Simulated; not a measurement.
# Charge state −1 of S_F in LiF (Fm-3m)

Aim: the structure, spin and electronic states of S_F in LiF (Fm-3m) with charge −1. The model is a cell of 54 host atoms with 1 F taken out and 1 S put in.

Main program and level: unnamed code; plane-wave PAW DFT, PBEsol; relaxation and single points of a defect supercell at fixed charge in a uniform background.

### 1. Set-up

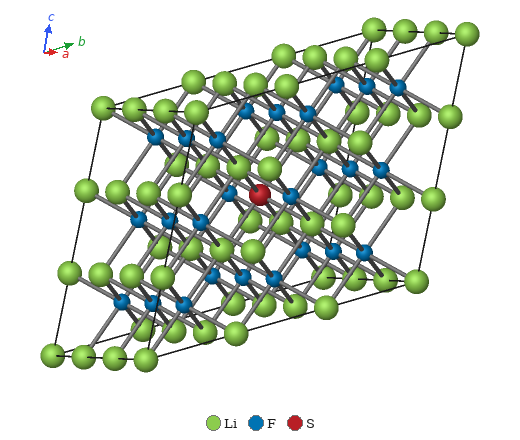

Start, viewed slightly off an axis; lithium green, fluorine blue, sulfur red. Bonds to atoms that aren't drawn are left out. Some periodic images of atoms are drawn too.

The cell holds 54 atoms: 27 Li, 26 F and 1 S. Cell: a = 8.499 Å, b = 8.499 Å, c = 8.499 Å, α = 60.0°, β = 60.0°, γ = 60.0°. It derives from LiF (space group Fm-3m). Nearest the centre at fractional (0.500, 0.500, 0.500): S28 at 0.00 Å, Li29 at 2.00 Å, Li35 at 2.00 Å, Li51 at 2.00 Å, Li47 at 2.00 Å, Li45 at 2.00 Å, Li33 at 2.00 Å, F12 at 2.83 Å. The cell carries charge −1.

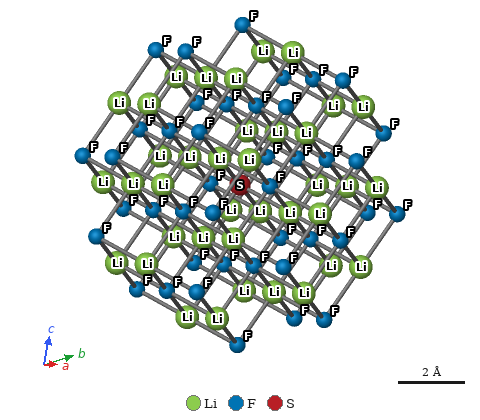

The atoms within 5 Å of the centre.

The host's dielectric constants go in as inputs: 2.09 for the electrons alone, 9.46 with the ions, from a response run on this crystal (DFPT, PBEsol) at that run's own cell.

The cell's shortest repeat is 8.5 Å.

### 2. Geometry, PBEsol

Random displacements of about 0.05 Å break the site symmetry at the start, so that the relaxation can reach a distorted minimum if there is one. Forces are taken at one point at (¼, ¼, ¼). The cell holds 1 electron more than the neutral one, with a uniform background that keeps it neutral on the whole.

qm1.relax/input.yaml

```yaml
crystal:
  lattice:
    - [0.0, 6.00988155, 6.00988155]
    - [6.00988155, 0.0, 6.00988155]
    - [6.00988155, 6.00988155, 0.0]
  atoms:
    - { symbol: Li, position: [0.0, 0.0, 0.0] }
    - { symbol: F, position: [0.16666667, 0.16666667, 0.16666667] }
    - { symbol: Li, position: [0.0, 0.0, 0.33333333] }
    - { symbol: F, position: [0.16666667, 0.16666667, 0.5] }
    - { symbol: Li, position: [0.0, 0.0, 0.66666667] }
    - { symbol: F, position: [0.16666667, 0.16666667, 0.83333333] }
    - { symbol: Li, position: [0.0, 0.33333333, 0.0] }
    - { symbol: F, position: [0.16666667, 0.5, 0.16666667] }
    - { symbol: Li, position: [0.0, 0.33333333, 0.33333333] }
    - { symbol: F, position: [0.16666667, 0.5, 0.5] }
    - { symbol: Li, position: [0.0, 0.33333333, 0.66666667] }
    - { symbol: F, position: [0.16666667, 0.5, 0.83333333] }
    - { symbol: Li, position: [0.0, 0.66666667, 0.0] }
    - { symbol: F, position: [0.16666667, 0.83333333, 0.16666667] }
    - { symbol: Li, position: [0.0, 0.66666667, 0.33333333] }
    - { symbol: F, position: [0.16666667, 0.83333333, 0.5] }
    - { symbol: Li, position: [0.0, 0.66666667, 0.66666667] }
    - { symbol: F, position: [0.16666667, 0.83333333, 0.83333333] }
    - { symbol: Li, position: [0.33333333, 0.0, 0.0] }
    - { symbol: F, position: [0.5, 0.16666667, 0.16666667] }
    - { symbol: Li, position: [0.33333333, 0.0, 0.33333333] }
    - { symbol: F, position: [0.5, 0.16666667, 0.5] }
    - { symbol: Li, position: [0.33333333, 0.0, 0.66666667] }
    - { symbol: F, position: [0.5, 0.16666667, 0.83333333] }
    - { symbol: Li, position: [0.33333333, 0.33333333, 0.0] }
    - { symbol: F, position: [0.5, 0.5, 0.16666667] }
    - { symbol: Li, position: [0.33333333, 0.33333333, 0.33333333] }
    - { symbol: S, position: [0.5, 0.5, 0.5] }
    - { symbol: Li, position: [0.33333333, 0.33333333, 0.66666667] }
    - { symbol: F, position: [0.5, 0.5, 0.83333333] }
    - { symbol: Li, position: [0.33333333, 0.66666667, 0.0] }
    - { symbol: F, position: [0.5, 0.83333333, 0.16666667] }
    - { symbol: Li, position: [0.33333333, 0.66666667, 0.33333333] }
    - { symbol: F, position: [0.5, 0.83333333, 0.5] }
    - { symbol: Li, position: [0.33333333, 0.66666667, 0.66666667] }
    - { symbol: F, position: [0.5, 0.83333333, 0.83333333] }
    - { symbol: Li, position: [0.66666667, 0.0, 0.0] }
    - { symbol: F, position: [0.83333333, 0.16666667, 0.16666667] }
    - { symbol: Li, position: [0.66666667, 0.0, 0.33333333] }
    - { symbol: F, position: [0.83333333, 0.16666667, 0.5] }
    - { symbol: Li, position: [0.66666667, 0.0, 0.66666667] }
    - { symbol: F, position: [0.83333333, 0.16666667, 0.83333333] }
    - { symbol: Li, position: [0.66666667, 0.33333333, 0.0] }
    - { symbol: F, position: [0.83333333, 0.5, 0.16666667] }
    - { symbol: Li, position: [0.66666667, 0.33333333, 0.33333333] }
    - { symbol: F, position: [0.83333333, 0.5, 0.5] }
    - { symbol: Li, position: [0.66666667, 0.33333333, 0.66666667] }
    - { symbol: F, position: [0.83333333, 0.5, 0.83333333] }
    - { symbol: Li, position: [0.66666667, 0.66666667, 0.0] }
    - { symbol: F, position: [0.83333333, 0.83333333, 0.16666667] }
    - { symbol: Li, position: [0.66666667, 0.66666667, 0.33333333] }
    - { symbol: F, position: [0.83333333, 0.83333333, 0.5] }
    - { symbol: Li, position: [0.66666667, 0.66666667, 0.66666667] }
    - { symbol: F, position: [0.83333333, 0.83333333, 0.83333333] }
  host:
    repeats: [3, 3, 3]
    atoms:
      - { symbol: Li, position: [0.0, 0.0, 0.0] }
      - { symbol: F, position: [0.5, 0.5, 0.5] }
total_charge: -1
basis:
  ecutwfc: 420
  xc_grid: 2
hamiltonian:
  xc: pbesol
  pseudopotentials: { kind: paw, paw: { folder: soft_1 }, xc_functional: pbe }
kpoints:
  mp_grid: { grid: [1, 1, 1], shift: [0.25, 0.25, 0.25] }
scf:
  occupations: { method: fixed }
  max_iter: 80
output:
  forces: true
  charged_corrections:
    epsilon: 2.09
    static_epsilon: 9.46
    defect_position: [0.5, 0.5, 0.5]
relax:
  f_tol: 0.02
  max_steps: 80
  random_displacement: { amplitude: 0.05, seed: 8871 }
checkpoint:
  write: "../qm1.relax.run"
  compress: false
  write_wavefunctions: true
  write_every: 100000
```

The run is started by

```bash
dft run input.yaml --threads 4 --pin off --max-ram 7536MiB --backend cpu --events-out ev --progress --plain --runs-dir out
```

Numbers of over 12 decimals in the logs are rounded to 6 here.

The log of the run:

```text
[... repeated set-up lines and file paths are left out, and long positions are rounded to six places ...]
Engine: dft, aarch64-unknown-linux-gnu
Pseudopotentials: kind: paw
Pseudopotential: Li, paw, valence charge 3, recommended cutoff 420 eV (normal), soft_1/Li.paw
Pseudopotential: F, paw, valence charge 7, recommended cutoff 420 eV (normal), soft_1/F.paw
Pseudopotential: S, paw, valence charge 6, recommended cutoff 420 eV (normal), soft_1/S.paw
Functional definition: PBEsol
  exchange = pbesol_x
  correlation = pbesol_c
Crystal: 54 atoms, lattice volume = 434.138 Å³
Basis set: ecut = 420 eV, 8441 PW (Γ), exchange–correlation on 120×120×120 points (8 copies of the dense FFT grid, shifted against one another)
Bands: 189, of which v1, the nominal top of the filled ones, is band 135 counted from 1 (134 counted from 0)
Symmetry: 1 space group operations
k-points: 1
Non-local potential: Li, projectors of the file, l = 0: 3, l = 1: 2, l = 2: 1
Non-local potential: F, projectors of the file, l = 0: 2, l = 1: 2, l = 2: 1
Non-local potential: S, projectors of the file, l = 0: 2, l = 1: 2, l = 2: 1
PAW form: soft (Blöchl's): semilocal exchange-correlation on the pseudo side does not see the compensation charge
PAW frozen core: F, regenerated for the run's functional, and the local potential with it (the file was generated under x = pbe(κ = 0.804, μ = 0.219515), c = pbe(β = 0.066725))
PAW frozen core: S, regenerated for the run's functional, and the local potential with it (the file was generated under x = pbe(κ = 0.804, μ = 0.219515), c = pbe(β = 0.066725))
PAW one-centre angular grid: Li, 110 points (default); XC on 64 Gauss nodes
PAW one-centre angular grid: F, 110 points (default); XC on 64 Gauss nodes
PAW one-centre angular grid: S, 110 points (default); XC on 64 Gauss nodes
Initial density: superposition of atomic densities (chi_scale 0.1, normalization cell, long waves kept (reshape's long-wave potential 0.30 eV rms))
Initial wavefunctions: pseudopotential atomic-orbital guess
Functional: x = pbesol(κ = 0.804, μ = 0.123457), c = pbesol(β = 0.046)
SCF iter   1: F=—  HF=-27258.771628 eV  |F-HF|=—  |Δ(HF+E_count)|=         —  Δρ=8.24e-2  dr2=3.47e1  ethr=3.10e-3  ⟨swp⟩=6.0  Hψ=650  notcnv=0  defer=51
preconditioner: auto → Resta (q_TF=auto, 2.521 Å⁻¹)  ε∞=2.9  [insulator: Δε(μ)=6.999 eV  Ē_g=18.992 eV  n_scr=112 (ndim 8)  ℏωp=26.2 eV  f_vac=0.000  ε∞_Penn≈2.9]
SCF iter   2: F=—  HF=-27251.542267 eV  |F-HF|=—  |Δ(HF+E_count)|=    7.23e0  Δρ=3.82e-2  dr2=7.32e0  ethr=3.10e-3  ⟨swp⟩=3.0  Hψ=290  notcnv=0  defer=52
SCF iter   3: F=—  HF=-27250.378985 eV  |F-HF|=—  |Δ(HF+E_count)|=    1.16e0  Δρ=1.61e-2  dr2=1.40e0  ethr=2.71e-3  ⟨swp⟩=3.0  Hψ=291  notcnv=0  defer=49
SCF iter   4: F=—  HF=-27250.035930 eV  |F-HF|=—  |Δ(HF+E_count)|=   3.43e-1  Δρ=4.22e-3  dr2=8.35e-2  ethr=5.18e-4  ⟨swp⟩=3.0  Hψ=313  notcnv=0  defer=52
SCF iter   5: F=—  HF=-27250.029945 eV  |F-HF|=—  |Δ(HF+E_count)|=   5.99e-3  Δρ=1.11e-3  dr2=3.34e-3  ethr=3.09e-5  ⟨swp⟩=3.0  Hψ=314  notcnv=0  defer=52
SCF iter   6: F=—  HF=-27250.030530 eV  |F-HF|=—  |Δ(HF+E_count)|=   5.85e-4  Δρ=7.84e-4  dr2=1.56e-3  ethr=1.24e-6  ⟨swp⟩=2.0  Hψ=253  notcnv=0  defer=52
SCF iter   7: F=—  HF=-27250.030140 eV  |F-HF|=—  |Δ(HF+E_count)|=   3.90e-4  Δρ=1.15e-4  dr2=4.72e-5  ethr=5.79e-7  ⟨swp⟩=2.0  Hψ=251  notcnv=0  defer=52
SCF iter   8: F=-27250.030141 eV  HF=-27250.030141 eV  |F-HF|=2.01e-7  |Δ(HF+E_count)|=   1.43e-6  Δρ=3.03e-5  dr2=3.34e-6  ethr=3.70e-9  ⟨swp⟩=4.0  Hψ=545  notcnv=0
SCF 1 converged in 8 iterations: F = -27250.030141 eV  dr2 = 3.34e-6
  greatest PAW one-centre occupation: 1.000 electrons in one spin orbital (limit 2), on the Li atom at site 32 (counted from 0), in its partial waves of l = 0
relax step   1: F+E_penalty+E_count = -27250.03014128 eV  Δ(F+E_penalty+E_count) = +0.000e0 eV  max|allowed force component| = 1.747e0 eV/Å  Δτ_max = 0.0000 Å  (8 SCF iters, dr2 threshold 1.00e-5 eV, accepted)
[... the SCF cycles and remarks between the steps are left out from here to the last step ...]
relax step   2: F+E_penalty+E_count = -27250.99506493 eV  Δ(F+E_penalty+E_count) = -9.649e-1 eV  max|allowed force component| = 1.115e0 eV/Å  Δτ_max = 0.0887 Å  (5 SCF iters, dr2 threshold 1.00e-4 eV, accepted)
relax step   3: F+E_penalty+E_count = -27251.55698064 eV  Δ(F+E_penalty+E_count) = -5.619e-1 eV  max|allowed force component| = 5.927e-2 eV/Å  Δτ_max = 0.1185 Å  (6 SCF iters, dr2 threshold 7.76e-5 eV, accepted)
SCF iter   1: F=—  HF=-27251.559734 eV  |F-HF|=—  |Δ(HF+E_count)|=         —  Δρ=1.96e-3  dr2=7.79e-3  ethr=4.49e-5  ⟨swp⟩=5.0  Hψ=347  notcnv=0  defer=52
SCF iter   2: F=—  HF=-27251.561939 eV  |F-HF|=—  |Δ(HF+E_count)|=   2.21e-3  Δρ=1.05e-3  dr2=2.47e-3  ethr=2.89e-6  ⟨swp⟩=1.0  Hψ=197  notcnv=0  defer=52
SCF iter   3: F=—  HF=-27251.562818 eV  |F-HF|=—  |Δ(HF+E_count)|=   8.79e-4  Δρ=1.12e-4  dr2=3.09e-5  ethr=9.16e-7  ⟨swp⟩=2.0  Hψ=259  notcnv=0  defer=52
SCF iter   4: F=—  HF=-27251.563170 eV  |F-HF|=—  |Δ(HF+E_count)|=   3.52e-4  Δρ=6.11e-5  dr2=8.98e-6  ethr=1.14e-8  ⟨swp⟩=2.0  Hψ=250  notcnv=0  defer=46
SCF iter   5: F=—  HF=-27251.563171 eV  |F-HF|=—  |Δ(HF+E_count)|=   1.16e-6  Δρ=2.15e-5  dr2=1.24e-6  ethr=3.33e-9  ⟨swp⟩=2.0  Hψ=209  notcnv=0  defer=46
SCF iter   6: F=—  HF=-27251.563172 eV  |F-HF|=—  |Δ(HF+E_count)|=   3.57e-7  Δρ=7.32e-6  dr2=1.36e-7  ethr=4.58e-10  ⟨swp⟩=2.0  Hψ=225  notcnv=0  defer=46
SCF iter   7: F=-27251.563172 eV  HF=-27251.563172 eV  |F-HF|=3.08e-9  |Δ(HF+E_count)|=   1.35e-8  Δρ=1.64e-6  dr2=6.35e-9  ethr=3.70e-11  ⟨swp⟩=4.0  Hψ=528  notcnv=0
SCF 4 converged in 7 iterations: F = -27251.563172 eV  dr2 = 6.35e-9
relax step   4: F+E_penalty+E_count = -27251.56317175 eV  Δ(F+E_penalty+E_count) = -6.191e-3 eV  max|allowed force component| = 4.886e-3 eV/Å  Δτ_max = 0.0259 Å  (7 SCF iters, accepted)
NSCF: frozen V_eff on 1 k-points
the band table was solved once a step of the walk had ended and its energy, with any forces and stress, was formed, with the checks that follow a solve (938 applications of the Hamiltonian). They found nothing against the state; [...]
SCF converged after 7 iterations
Free energy (F): -27251.563172 eV
Harris-Foulkes:  -27251.563172 eV  (|F-HF|=3.08e-9)
Internal energy: -27251.563172 eV  (E = F + TS)
E sigma→0 (E₀):  -27251.563172 eV
Fermi energy:    5.158235 eV
--- Per-component energies (eV) ---
  E_band       = -3040.989481
  E_kinetic    = 5761.974164
  E_local      = -17142.817912  (includes V_loc(G=0)·N_el)
  E_nonlocal   = 1793.733932
  E_hartree    = 5949.021281
  E_xc         = -2343.830751
  E_vxc        = -2997.274112  (∫ρ·V_xc dr)
  E_paw        = -6362.499897  (= ΣΔE_a)
  E_vpaw       = -2354.679298  (= ΣTr[D̂ρ^β])
  E_aug_tail   = 0.025306  (compensation charges beyond the density's cutoff)
  E_ewald      = -14908.334754
  E_core_change = 1.165459  (= ΣΔE_core)
  E_smearing   = -0.000000  (= −TS)
  E_closure    = 0.000000  (closes the sum)
  E_deformation_potential = -16.108096  (in the stress; not in F)
  Σ components = -27251.563172   (vs F -27251.563172, Δ=0.00e0)
--- Forces (eV/Å), atoms counted from 1 ---
  atom   1  Li     0.00094915    -0.00009636     0.00012050
  atom   2  F     -0.00000479    -0.00012255    -0.00023651
  [... 7 atoms left out ...]
  atom  10  F     -0.00080986     0.00242954     0.00284116
  [... 13 atoms left out ...]
  atom  24  F      0.00056163    -0.00279918     0.00488639
  [... 3 atoms left out ...]
  atom  28  S      0.00049652     0.00032691     0.00017047
  atom  29  Li     0.00382886     0.00041109    -0.00375415
  [... 2 atoms left out ...]
  atom  32  F     -0.00037012     0.00421763    -0.00318313
  atom  33  Li    -0.00003016    -0.00387114    -0.00115822
  [... 1 atom left out ...]
  atom  35  Li     0.00432230    -0.00224344    -0.00128273
  [... 9 atoms left out ...]
  atom  45  Li    -0.00353064     0.00241077     0.00163772
  [... 1 atom left out ...]
  atom  47  Li    -0.00121508     0.00333451    -0.00306369
  [... 3 atoms left out ...]
  atom  51  Li    -0.00339858    -0.00106589     0.00423910
  [... 3 atoms left out ...]
  max |Σ_I F_I| component: 1.94e-5 eV/Å
--- Charged-cell corrections in eV (Makov–Payne, q = -1.000 e, ε = 9.460) ---
  F (periodic)     = -27251.563172  (uncorrected; the corrections below are reported, never added to it)
  E_corr1          = +0.290309  (monopole, q²α_M/2εL)
  F Makov-Payne    = -27251.272862  (F + E_corr1; no measured alignment; for a localised charge, not one spread in a band: unchecked)
  no potential alignment in this run, which stands beside a crystal: run the host's input off dft write-host-input, and read the two finished runs by dft place-levels (neither reads a slab, a wire or a sheet, whose cell leaves a vacuum)
--- Band table (eV) ---
  k-point 0: bands = ["-39.1677", "-39.0604", "-39.0491", "-39.0344", [... 181 left out ...] "18.7015", "18.7069", "18.7081", "18.7754"]
--- Relaxed structure (4 steps of the walk, 4 accepted, 0 SCFs on fresh bases) ---
  F+E_penalty+E_count = -27251.56317175 eV   max|allowed force component| = 4.886e-3 eV/Å
  atoms:
    - { symbol: Li, position: [-0.000601, 0.000621, -0.000218] }
    - { symbol: F, position: [0.165512, 0.166891, 0.165938] }
    [... 7 atoms left out ...]
    - { symbol: F, position: [0.152055, 0.500653, 0.499847] }
    [... 13 atoms left out ...]
    - { symbol: F, position: [0.499316, 0.153331, 0.847058] }
    [... 3 atoms left out ...]
    - { symbol: S, position: [0.499379, 0.500610, 0.499804] }
    - { symbol: Li, position: [0.321129, 0.321757, 0.678421] }
    [... 2 atoms left out ...]
    - { symbol: F, position: [0.499285, 0.848007, 0.152555] }
    - { symbol: Li, position: [0.320887, 0.679855, 0.321167] }
    [... 1 atom left out ...]
    - { symbol: Li, position: [0.320748, 0.678995, 0.678557] }
    [... 9 atoms left out ...]
    - { symbol: Li, position: [0.678083, 0.322372, 0.320923] }
    [... 1 atom left out ...]
    - { symbol: Li, position: [0.678216, 0.322036, 0.678110] }
    [... 3 atoms left out ...]
    - { symbol: Li, position: [0.677666, 0.679475, 0.321241] }
    [... 3 atoms left out ...]
```

It took 17 s on 4 threads of Arm Neoverse V1, shared host; peak memory 0.78 GiB.

Step by step:

```
step  energy less that of the first step (eV)  largest force component (eV/Å)
   1                                   0.0000                          1.7470
   2                                  -0.9649                          1.1145
   3                                  -1.5268                          0.0593
   4                                  -1.5330                          0.0049
```

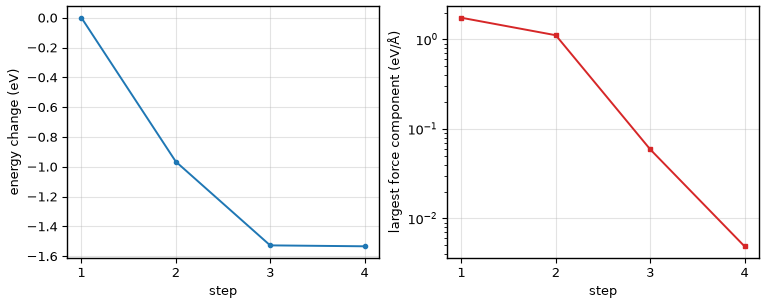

Energy and largest force along the relaxation.

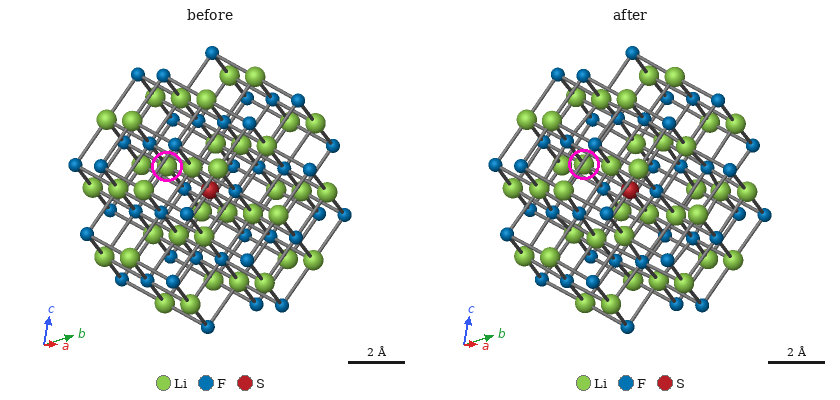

Before and after: the atoms that start within 5 Å of the centre. Li29, which moves most, is ringed if it is among them.

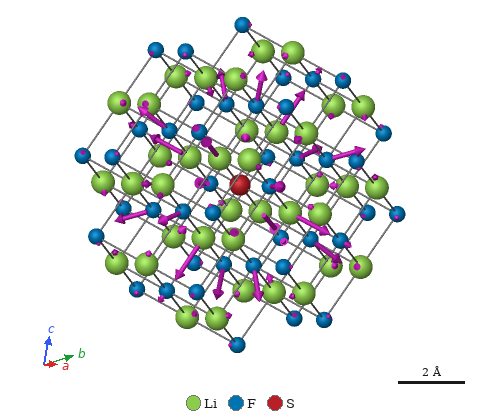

Displacements in the relaxation from the typed sites near the centre, exaggerated, the mean shift taken out; the longest in the cell stands for 0.14 Å.

The atoms that moved most (Å, from the sites as typed, ahead of the random displacement, the mean shift of all atoms taken out):

```
atom      dx      dy      dz  length
Li29  -0.002   0.002  -0.143   0.143
Li45  -0.143  -0.001   0.002   0.143
Li47  -0.002   0.143   0.001   0.143
Li33   0.003  -0.143   0.004   0.143
Li35   0.143   0.001  -0.002   0.143
Li51   0.001  -0.002   0.143   0.143
 F10   0.000  -0.084  -0.084   0.119
 F22  -0.084   0.000  -0.084   0.119
```

The largest force component ends at 0.0049 eV/Å, within the tolerance of 0.02 eV/Å. The energy fell by 1.53 eV, counted from the randomly displaced start.

Neighbours of S28 at the end:

```
atom  distance (Å)
Li29         2.146
Li45         2.146
Li33         2.146
Li35         2.146
Li47         2.146
Li51         2.146
 F22         2.951
 F40         2.951
 F26         2.951
 F24         2.952
 F12         2.952
 F10         2.952
 F44         2.952
 F34         2.952
 F30         2.952
 F16         2.952
```

(Continued in part 2 of 2.)

[Logs are printed without paths, hosts, clocks, repeated set-up lines and the standing remarks that a program may print on its own settings, such as how far it seeks lower states.]

[Hosts, paths, dates, database ids (printed as entryN), source tags and the programs' standing remarks are cut or masked in the printed files.]

[A defect's name tells the site on which it was built; relaxed atoms can leave that site.]

[For some hosts the program warned that the k-mesh of the response run may be too coarse for force constants and the static dielectric constant; such warnings are not shown here.]
